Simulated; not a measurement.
# The crystal structure of KAu₅

KAu₅ in the hexagonal space group P6/mmm, with a = 5.672 Å and c = 4.477 Å. This is the relaxed structure, by PBEsol.

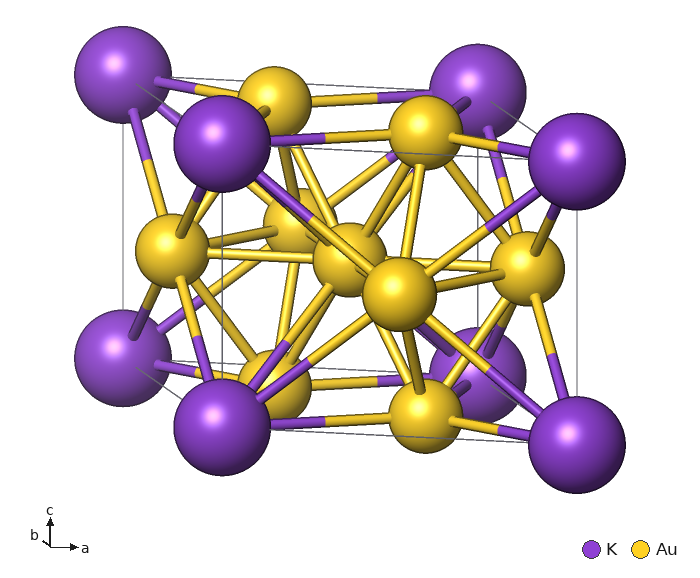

The frame is the conventional cell.

Each K has six Au neighbours, 3.27 Å away. Of the 5 Au atoms in the cell, 2 have six Au and three K neighbours, six at 2.77 Å and three at 3.27 Å. The other 3 have eight Au and four K neighbours, eight at 2.77–2.84 Å and four at 3.61 Å, at the corners of a distorted icosahedron.

With 1 formula unit in a cell of 124.7 Å³ the density is 13.63 g/cm³. The structure is taken as given: this run doesn't tell whether it is the form that the compound takes at room conditions.

Run time: 1.8 min on 1 thread of Arm Neoverse V2, shared host (cell relaxation, PBEsol, KAu5, 6 atoms, k-mesh 8×8×9, cutoff 420 eV).
